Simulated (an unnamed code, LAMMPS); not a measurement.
## Glassy 38BaO-62TiO2 (mol %) (110 atoms): a reference run and its variants

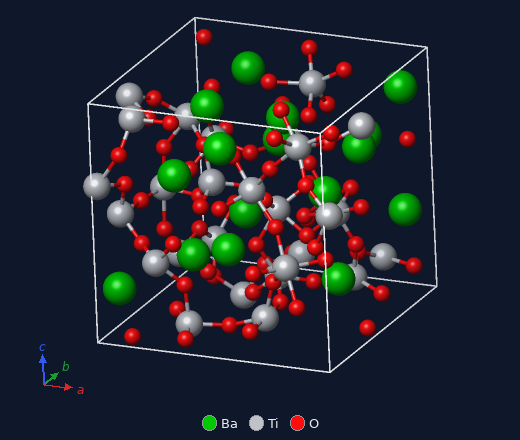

The cell (barium green, titanium light grey, oxygen red). Some periodic images of atoms are drawn too.

Density of this cell: 4.57 g/cm³. The cell holds 110 atoms: 16 Ba, 26 Ti and 68 O. Cell: a = 11.808 Å, b = 11.808 Å, c = 11.808 Å, α = 90.0°, β = 90.0°, γ = 90.0°. 110 atoms (16 Ba, 26 Ti, 68 O) placed at random at 4.67 g/cm³, melted at 4000 K for 10 ps at fixed volume with the Morse and Coulomb pair potential with partial charges (Pedone, Malavasi, Menziani, Cormack and Segre, J. Phys. Chem. B 110, 11780 (2006)). Quenched from 4000 K to 300 K at 20 K/ps and fixed volume, held 10 ps at zero pressure, then minimised at fixed cell.

Geometry: as built.

Reference run: Kohn-Sham DFT, PBE, PAW (set soft_2), plane waves (unnamed code), cutoff 420 eV, Γ point, gaussian smearing of 0.05 eV.

* r.m.s. force component: 0.6853 eV/Å
* pressure: 2.763 GPa
* gap (highest filled to lowest empty level): 2.393 eV
* SCF cycles: 12
* time: 51 s on 4 threads of Intel Xeon Platinum 8259CL at 2.50GHz (Skylake/Cascade Lake), shared host

Q: Estimate how much each variant changes the results, and its time and memory.
- accuracy high
- rPW86 exchange with PBE correlation+rVV10
- cutoff 300 eV
- functional r2SCAN (500 eV)
- support functions low
- functional RPBE

Each row is set against the plane-wave reference (Kohn-Sham DFT, PBE, PAW (set soft_2), plane waves; r.m.s. force component 0.685 eV/Å). Energies are set beside the reference only for runs with its functional, potentials and electron count. The program adds a Pulay correction for the finite basis to its stress, so pressure follows the cutoff otherwise than in a code without one. Times are for 4 threads of Intel Xeon Platinum 8259CL at 2.50GHz (Skylake/Cascade Lake), shared host. The reference's time includes grids, which some other runs skip.

| run | Δ force, r.m.s. (meV/Å) | share of r.m.s. force (%) | Δ energy (meV/atom) | Δ pressure (GPa) | Δ gap (eV) | cycles | time | host memory (GiB) |
| --- | --- | --- | --- | --- | --- | --- | --- | --- |
| reference | - | - | - | - | - | 12 | 51 s | 2.7 |
| accuracy high | 0.008 | 0.0012 | 0 | 0 | 0 | 16 | 55 s | 2.8 |
| rPW86 exchange with PBE correlation+rVV10 | 92.2 | 13.4 | - | 0.699 | -0.0194 | 12 | 74 s | 3.1 |
| cutoff 300 eV | 64.0 | 9.34 | 298 | -1.06 | -0.0139 | 12 | 32 s | 1.9 |
| functional r2SCAN (500 eV) | 69.7 | 10.2 | - | -2.94 | 0.314 | 12 | 94 s | 5.2 |
| support functions low | 1.11 | 0.163 | -4.89 | -0.0042 | -2.0e-4 | 13 | 5.8 min | 5.3 |
| functional RPBE | 52.4 | 7.64 | - | 3.52 | 0.0261 | 12 | 47 s | 2.7 |

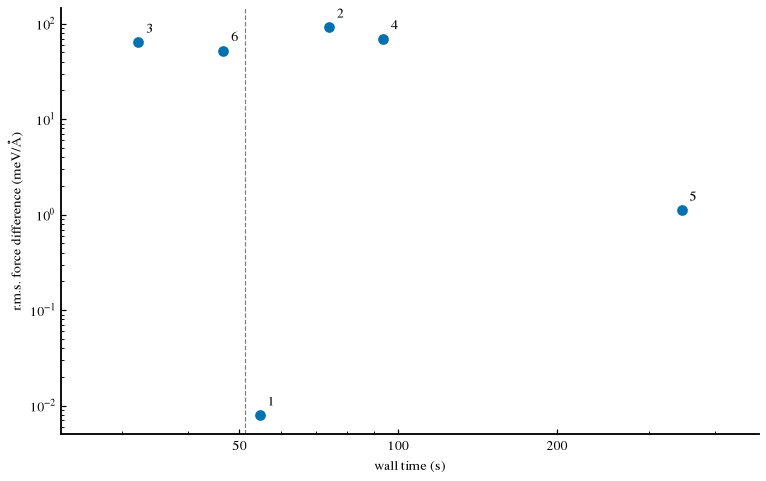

Force difference from the reference against wall time; the dashed line marks the reference's time. Points: 1 accuracy high; 2 rPW86 exchange with PBE correlation+rVV10; 3 cutoff 300 eV; 4 functional r2SCAN (500 eV); 5 support functions low; 6 functional RPBE.

Among the changes of functional, dispersion, potentials or spin set against this reference, rPW86 exchange with PBE correlation+rVV10 moves the forces most, by 92 meV/Å r.m.s. (13 %). Among numerical settings the force difference runs from 0.008 meV/Å (accuracy high) to 64 meV/Å (cutoff 300 eV). At 110 atoms the run with support functions low takes roughly 6.8 times the time of plane waves (whose run also made extra analyses, so the like-for-like ratio is larger), in 13 SCF cycles against 12. Differences between support functions and plane waves include what basis error the plane-wave run still has. 

[Hosts, paths, dates, database ids (printed as entryN), source tags and the programs' standing remarks are cut or masked in the printed files.]
